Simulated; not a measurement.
# A sum rule for KMgF₃

KMgF₃, cubic, space group Pm3̄m (No. 221), with a = 3.986 Å. The response was computed with PBE, for independent particles, on a mesh of 8 × 8 × 8 k-points, with Gaussian lines of 0.25 eV full width.

All transitions between bands add to the electrons' share of the dielectric constant, ε∞, each weighted by the inverse of its energy.

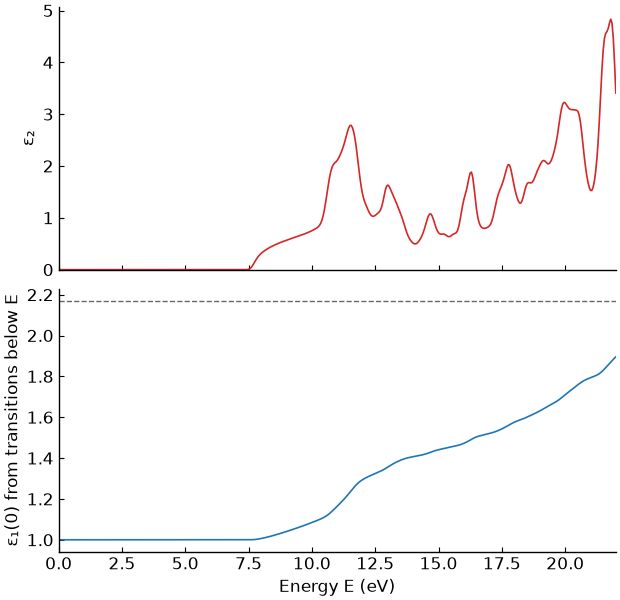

The lower curve adds up the transitions by ε₁(0) = 1 + (2/π) ∫ ε₂(E)/E dE, from zero to the energy on the axis. The dashed line marks where the run's own curve of ε₁ starts, 2.17. Half of what exceeds 1 is reached at 18.2 eV; transitions above 20 eV add 0.46. The integral ends at 1.90; the missing 0.28 belongs to transitions beyond the plot. Weighted with E instead of 1/E, the same integral counts electrons: up to 22 eV it comes to 10.5 electrons for each KMgF₃.

Local fields, left out here, as a rule lower ε∞. No excitons are included, and in a crystal with so wide a gap they dominate the measured onset. PBE as a rule gives too small a gap, and with it too large a dielectric constant.

Run time: 5.4 s on 4 threads of Intel Xeon 6975P-C (Granite Rapids), shared host (SCF and optical response, PBE, KMgF3, 5 atoms, k-mesh 6×6×6, cutoff 420 eV, dense mesh 8×8×8).
